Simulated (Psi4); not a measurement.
# BHLYP/aug-cc-pVDZ run of CH2ClF (chlorofluoromethane)

What is the vertical ionisation energy of CH2ClF (chlorofluoromethane) at BHLYP/aug-cc-pVDZ? 

The results are computed with Psi4 1.11.

1 further run of the same task is left out (set aside as unsound or not needed).

**The experiment to reproduce.**

NIST CCCBDB quotes, for the gas: dipole moment 1.82 D.

The runs below are set against these values where they give the same quantity.

## 1. Starting point

CH2ClF has 5 atoms, charge 0, and is taken as a singlet. As SMILES, `FCCl`. Geometry: relaxed at PBE0-D4/def2-TZVP.

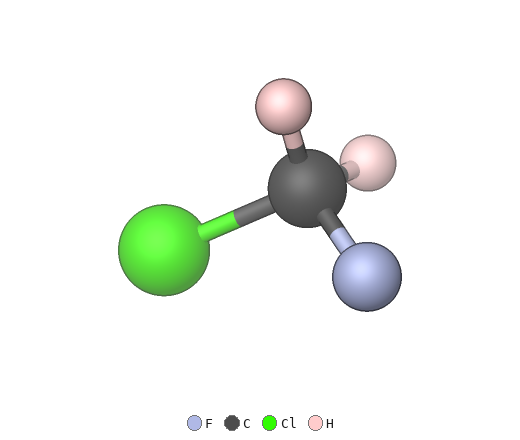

Viewed from a chosen angle; fluorine light blue, carbon dark grey, chlorine green, hydrogen pink.

## 2. Energy and forces at BHLYP/aug-cc-pVDZ

File ch2clf.json:

```json
{
 "schema_name": "qcschema_input",
 "schema_version": 1,
 "molecule": {
  "schema_name": "qcschema_molecule",
  "schema_version": 2,
  "symbols": ["F", "C", "Cl", "H", "H"],
  "geometry": [-1.83388472, 1.05922929, 1.44847507, 0.15790551, 0.16879034, 0.1097364, -0.79929746, -2.32982444, -1.88606006, 1.5724978, -0.57183113, 1.408942, 0.90275996, 1.67367374, -1.08107452],
  "molecular_charge": 0,
  "molecular_multiplicity": 1,
  "fix_symmetry": "c1"
 },
 "driver": "gradient",
 "model": {
  "method": "bhhlyp",
  "basis": "aug-cc-pVDZ"
 },
 "keywords": {
  "puream": true,
  "e_convergence": 1e-09,
  "d_convergence": 1e-08,
  "scf_type": "pk",
  "dft_radial_points": 99,
  "dft_spherical_points": 590,
  "scf_properties": ["WIBERG_LOWDIN_INDICES", "DIPOLE", "MULLIKEN_CHARGES"]
 }
}
```

On the command line:

```sh
psi4 --qcschema ch2clf.json -n 1 --memory 2200MB
```

stdout:

```text
Psi4 1.11 release

gradient() will perform analytic gradient computation.

   => Loading Basis Set <=

    Name: AUG-CC-PVDZ
    Role: ORBITAL
    Keyword: BASIS

         ---------------------------------------------------------
                                   SCF
                              RKS Reference
                        1 Threads,   2098 MiB Core
         ---------------------------------------------------------

  ==> Geometry <==

    Molecular point group: c1
    Full point group: C1

    Geometry (in Bohr), charge = 0, multiplicity = 1:

       Center              X                  Y                   Z               Mass
    ------------   -----------------  -----------------  -----------------  -----------------
         F           -0.974817241793     1.915498569779     1.989601882556    18.998403162730
         C            1.016972988207     1.025059619779     0.650863212556    12.000000000000
         CL           0.059770018207    -1.473555160221    -1.344933247444    34.968852682000
         H            2.431565278207     0.284438149779     1.950068812556     1.007825032230
         H            1.761827438207     2.529943019779    -0.539947707444     1.007825032230

  Running in c1 symmetry.

  Rotational constants: A =      1.41990  B =      0.19074  C =      0.17387 [cm^-1]
  Rotational constants: A =  42567.65310  B =   5718.11414  C =   5212.50852 [MHz]
  Nuclear repulsion =  101.669889247299878

  Charge       = 0
  Multiplicity = 1
  Electrons    = 34
  Nalpha       = 17
  Nbeta        = 17

  ==> Algorithm <==

  SCF Algorithm Type is PK.
  DIIS enabled.
  MOM disabled.
  Fractional occupation disabled.
  Guess Type is SAD.
  Energy threshold   = 1.00e-09
  Density threshold  = 1.00e-08
  Integral threshold = 1.00e-12

  ==> Primary Basis <==

  Basis Set: AUG-CC-PVDZ
    Blend: AUG-CC-PVDZ
    Number of shells: 39
    Number of basis functions: 91
    Number of Cartesian functions: 97
    Spherical Harmonics?: true
    Max angular momentum: 2

  ==> DFT Potential <==

   => LibXC <=

    Version 7.1.2

   => Composite Functional: BHANDHLYP <=

    BHandHLYP Hyb-GGA Exchange-Correlation Functional

    Defined through Gaussian implementation.

    Deriv               =              1
    GGA                 =           TRUE
    Meta                =          FALSE

    Exchange Hybrid     =           TRUE
    MP2 Hybrid          =          FALSE

   => Exchange Functionals <=

    0.5000         Becke 88

   => Exact (HF) Exchange <=

    0.5000               HF

   => Correlation Functionals <=

    1.0000   Lee, Yang & Parr

   => LibXC Density Thresholds  <==

    XC_HYB_GGA_XC_BHANDHLYP:  1.00E-15

   => Molecular Quadrature <=

    Radial Scheme          =       TREUTLER
    Pruning Scheme         =           NONE
    Nuclear Scheme         =       TREUTLER

    Blocking Scheme        =         OCTREE
    BS radius alpha        =              1
    Pruning alpha          =              1
    Radial Points          =             99
    Spherical Points       =            590
    Total Points           =         282715
    Total Blocks           =           2113
    Max Points             =            256
    Max Functions          =             91
    Weights Tolerance      =       1.00E-15

  ==> Integral Setup <==

  Using in-core PK algorithm.
   Calculation information:
      Number of atoms:                   5
      Number of AO shells:              39
      Number of primitives:            117
      Number of atomic orbitals:        97
      Number of basis functions:        91

      Integral cutoff                 1.00e-12
      Number of threads:                 1

  Performing in-core PK
  Using 17526782 doubles for integral storage.
  We computed 304473 shell quartets total.
  Whereas there are 304590 unique shell quartets.

  ==> DiskJK: Disk-Based J/K Matrices <==

    J tasked:                  Yes
    K tasked:                  Yes
    wK tasked:                  No
    Memory [MiB]:              849
    Schwarz Cutoff:          1E-12

  Cached 100.0% of DFT collocation blocks in 0.708 [GiB].

  Minimum eigenvalue in the overlap matrix is 7.3106071913E-04.
  Reciprocal condition number of the overlap matrix is 9.1228796620E-05.
    Using symmetric orthogonalization.

  ==> Pre-Iterations <==

  SCF Guess: Superposition of Atomic Densities via on-the-fly atomic UHF (no occupation information).

   -------------------------
    Irrep   Nso     Nmo
   -------------------------
     A         91      91
   -------------------------
    Total      91      91
   -------------------------

  ==> Iterations <==

                        Total Energy        Delta E     RMS |[F,P]|

   @RKS iter SAD:  -598.97547149796299   -5.98975e+02   0.00000e+00
   @RKS iter   1:  -599.26522509109168   -2.89754e-01   3.19701e-03 DIIS/ADIIS
   @RKS iter   2:  -599.28072166673803   -1.54966e-02   2.78290e-03 DIIS/ADIIS
   @RKS iter   3:  -599.30322616004264   -2.25045e-02   4.02999e-04 DIIS/ADIIS
   @RKS iter   4:  -599.30371058358469   -4.84424e-04   1.15552e-04 DIIS/ADIIS
   @RKS iter   5:  -599.30375625167255   -4.56681e-05   3.88446e-05 DIIS
   @RKS iter   6:  -599.30376208823327   -5.83656e-06   9.10482e-06 DIIS
   @RKS iter   7:  -599.30376247689640   -3.88663e-07   1.19565e-06 DIIS
   @RKS iter   8:  -599.30376248802281   -1.11264e-08   3.40987e-07 DIIS
   @RKS iter   9:  -599.30376248876871   -7.45899e-10   5.02694e-08 DIIS
   @RKS iter  10:  -599.30376248879702   -2.83080e-11   1.12488e-08 DIIS
   @RKS iter  11:  -599.30376248879770   -6.82121e-13   2.95271e-09 DIIS
  Energy and wave function converged.

  ==> Post-Iterations <==

   Electrons on quadrature grid:
      Ntotal   =   33.9999998756 ; deviation = -1.244e-07

    Orbital Energies [Eh]
    ---------------------

    Doubly Occupied:

       1A   -102.820307     2A    -25.349805     3A    -10.747937
       4A     -9.898184     5A     -7.549107     6A     -7.542022
       7A     -7.541613     8A     -1.404678     9A     -0.988429
      10A     -0.794540    11A     -0.626997    12A     -0.623257
      13A     -0.585205    14A     -0.478769    15A     -0.458678
      16A     -0.393279    17A     -0.376658

    Virtual:

      18A      0.005436    19A      0.030563    20A      0.035057
      21A      0.051630    22A      0.079265    23A      0.110761
      24A      0.113524    25A      0.119128    26A      0.122625
      27A      0.138279    28A      0.167719    29A      0.187141
      30A      0.196740    31A      0.226834    32A      0.250348
      33A      0.265804    34A      0.274095    35A      0.325206
      36A      0.339063    37A      0.370062    38A      0.371468
      39A      0.387088    40A      0.415624    41A      0.419601
      42A      0.467204    43A      0.474621    44A      0.512173
      45A      0.550054    46A      0.552502    47A      0.570693
      48A      0.586309    49A      0.636355    50A      0.672424
      51A      0.681203    52A      0.804253    53A      0.805770
      54A      0.832421    55A      0.878197    56A      0.924334
      57A      1.012897    58A      1.085359    59A      1.142044
      60A      1.222645    61A      1.239958    62A      1.244069
      63A      1.262779    64A      1.278498    65A      1.322676
      66A      1.371665    67A      1.441125    68A      1.464706
      69A      1.516855    70A      1.604687    71A      1.623541
      72A      1.660135    73A      1.682624    74A      1.711547
      75A      1.869238    76A      1.947105    77A      1.956966
      78A      2.007170    79A      2.055865    80A      2.185946
      81A      2.234353    82A      2.368634    83A      2.408434
      84A      2.600773    85A      2.625224    86A      3.272922
      87A      4.671305    88A      4.676753    89A      4.764234
      90A      4.772274    91A      4.785259

    Final Occupation by Irrep:
              A
    DOCC [    17 ]
    NA   [    17 ]
    NB   [    17 ]

  @RKS Final Energy:  -599.30376248879770

   => Energetics <=

    Nuclear Repulsion Energy =            101.6698892472998779
    One-Electron Energy =               -1029.0636040544609386
    Two-Electron Energy =                 351.1687080906407914
    DFT Exchange-Correlation Energy =     -23.0787557722775745
    Empirical Dispersion Energy =           0.0000000000000000
    VV10 Nonlocal Energy =                  0.0000000000000000
    Total Energy =                       -599.3037624887978154

Computation Completed

Properties will be evaluated at   0.000000,   0.000000,   0.000000 [a0]

Properties computed using the SCF density matrix

 Multipole Moments:

 ------------------------------------------------------------------------------------
     Multipole            Electronic (a.u.)      Nuclear  (a.u.)        Total (a.u.)
 ------------------------------------------------------------------------------------

 L = 1.  Multiply by 2.5417464519 to convert [e a0] to [Debye]
 Dipole X            :         -1.8301450            2.5379658            0.7078208
 Dipole Y            :         -0.8912090            1.1537883            0.2625792
 Dipole Z            :         -0.3114419            0.3578521            0.0464102
 Magnitude           :                                                    0.7563809

 ------------------------------------------------------------------------------------
  Mulliken Charges: (a.u.)
   Center  Symbol    Alpha    Beta     Spin     Total
       1     F     4.70947  4.70947  0.00000 -0.41893
       2     C     2.61975  2.61975  0.00000  0.76049
       3    CL     8.55199  8.55199  0.00000 -0.10397
       4     H     0.55940  0.55940  0.00000 -0.11879
       5     H     0.55940  0.55940  0.00000 -0.11880

   Total alpha = 17.00000, Total beta = 17.00000, Total charge =  0.00000

  Wiberg Bond Indices using Orthogonal Lowdin Orbitals:

  Irrep: 1 Size: 5 x 5

                 1                   2                   3                   4                   5

    1     0.00000000000000     1.83858473756846     0.21006086881786     0.15868577795871     0.15868548945272
    2     1.83858473756846     0.00000000000000     1.99112210331335     0.93847970320618     0.93848100003495
    3     0.21006086881786     1.99112210331335     0.00000000000000     0.19388869436207     0.19388870089881
    4     0.15868577795871     0.93847970320618     0.19388869436207     0.00000000000000     0.16604183807325
    5     0.15868548945272     0.93848100003495     0.19388870089881     0.16604183807325     0.00000000000000

  Atomic Valences:

 #  #
 Irrep: 1
      1:    2.366016873797751
      2:    5.706667544122939
      3:    2.588960367392098
      4:    1.457096013600208
      5:    1.457097028459736

	total time  =          8 seconds =       0.13 minutes

         ------------------------------------------------------------
                                   SCF GRAD
         ------------------------------------------------------------

  ==> Geometry <==

    Molecular point group: c1
    Full point group: C1

    Geometry (in Bohr), charge = 0, multiplicity = 1:

       Center              X                  Y                   Z               Mass
    ------------   -----------------  -----------------  -----------------  -----------------
         F           -0.974817241793     1.915498569779     1.989601882556    18.998403162730
         C            1.016972988207     1.025059619779     0.650863212556    12.000000000000
         CL           0.059770018207    -1.473555160221    -1.344933247444    34.968852682000
         H            2.431565278207     0.284438149779     1.950068812556     1.007825032230
         H            1.761827438207     2.529943019779    -0.539947707444     1.007825032230

  Nuclear repulsion =  101.669889247299878

  ==> Basis Set <==

  Basis Set: AUG-CC-PVDZ
    Blend: AUG-CC-PVDZ
    Number of shells: 39
    Number of basis functions: 91
    Number of Cartesian functions: 97
    Spherical Harmonics?: true
    Max angular momentum: 2

  ==> DirectJKGrad: Integral-Direct SCF Gradients <==

    Gradient:                    1
    J tasked:                  Yes
    K tasked:                  Yes
    wK tasked:                  No
    Integrals threads:           1
    Schwarz Cutoff:          1E-12

  ==> DFT Potential <==

   => LibXC <=

    Version 7.1.2

   => Composite Functional: BHANDHLYP <=

    BHandHLYP Hyb-GGA Exchange-Correlation Functional

    Defined through Gaussian implementation.

    Deriv               =              1
    GGA                 =           TRUE
    Meta                =          FALSE

    Exchange Hybrid     =           TRUE
    MP2 Hybrid          =          FALSE

   => Exchange Functionals <=

    0.5000         Becke 88

   => Exact (HF) Exchange <=

    0.5000               HF

   => Correlation Functionals <=

    1.0000   Lee, Yang & Parr

   => LibXC Density Thresholds  <==

    XC_HYB_GGA_XC_BHANDHLYP:  1.00E-15

   => Molecular Quadrature <=

    Radial Scheme          =       TREUTLER
    Pruning Scheme         =           NONE
    Nuclear Scheme         =       TREUTLER

    Blocking Scheme        =         OCTREE
    BS radius alpha        =              1
    Pruning alpha          =              1
    Radial Points          =             99
    Spherical Points       =            590
    Total Points           =         282715
    Total Blocks           =           2113
    Max Points             =            256
    Max Functions          =             91
    Weights Tolerance      =       1.00E-15

  -Total Gradient:
     Atom            X                  Y                   Z
    ------   -----------------  -----------------  -----------------
       1        0.001957344578    -0.000144251438    -0.000656086065
       2       -0.007545879126    -0.002899979329    -0.000587866953
       3        0.002228107729     0.003004309109     0.002110183581
       4        0.001972139328    -0.000945343711     0.000638714627
       5        0.001395348241     0.000987408087    -0.001504912122

	total time  =          6 seconds =       0.10 minutes

    Psi4 run time: 0:00:13.22
```

The result, in JSON:

```text
{
 "driver": "gradient",
 "model": {
  "method": "bhhlyp",
  "basis": "aug-cc-pVDZ"
 },
 "success": true,
 "return_result": [0.001957344578192813, -0.00014425143793949519, -0.0006560860651255856, -0.007545879125591393, -0.0028999793294038657, -0.0005878669528592458, 0.002228107728981181, 0.0030043091085776574, 0.0021101835807791833, 0.0019721393283489846, -0.0009453437105489543, 0.0006387146273557701, 0.0013953482413100252, 0.0009874080865088786, -0.0015049121224567225],
 "properties": {
  "calcinfo_nbasis": 91,
  "calcinfo_nmo": 91,
  "calcinfo_nalpha": 17,
  "calcinfo_nbeta": 17,
  "calcinfo_natom": 5,
  "nuclear_repulsion_energy": 101.66988924729988,
  "return_energy": -599.3037624887977,
  "return_gradient": [0.001957344578192813, -0.00014425143793949519, -0.0006560860651255856, -0.007545879125591393, -0.0028999793294038657, -0.0005878669528592458, 0.002228107728981181, 0.0030043091085776574, 0.0021101835807791833, 0.0019721393283489846, -0.0009453437105489543, 0.0006387146273557701, 0.0013953482413100252, 0.0009874080865088786, -0.0015049121224567225],
  "scf_one_electron_energy": -1029.063604054461,
  "scf_two_electron_energy": 351.1687080906408,
  "scf_xc_energy": -23.078755772277574,
  "scf_dipole_moment": [0.7078207564380259, 0.2625792463420631, 0.04641024985965703],
  "scf_total_energy": -599.3037624887977,
  "scf_total_gradient": [0.001957344578192813, -0.00014425143793949519, -0.0006560860651255856, -0.007545879125591393, -0.0028999793294038657, -0.0005878669528592458, 0.002228107728981181, 0.0030043091085776574, 0.0021101835807791833, 0.0019721393283489846, -0.0009453437105489543, 0.0006387146273557701, 0.0013953482413100252, 0.0009874080865088786, -0.0015049121224567225],
  "scf_iterations": 11
 }
}
```

It took 14 s on 1 thread of Intel Xeon 6975P-C (Granite Rapids), shared host; peak memory 1.2 GiB.

(Part 1 of 2 ends here.)
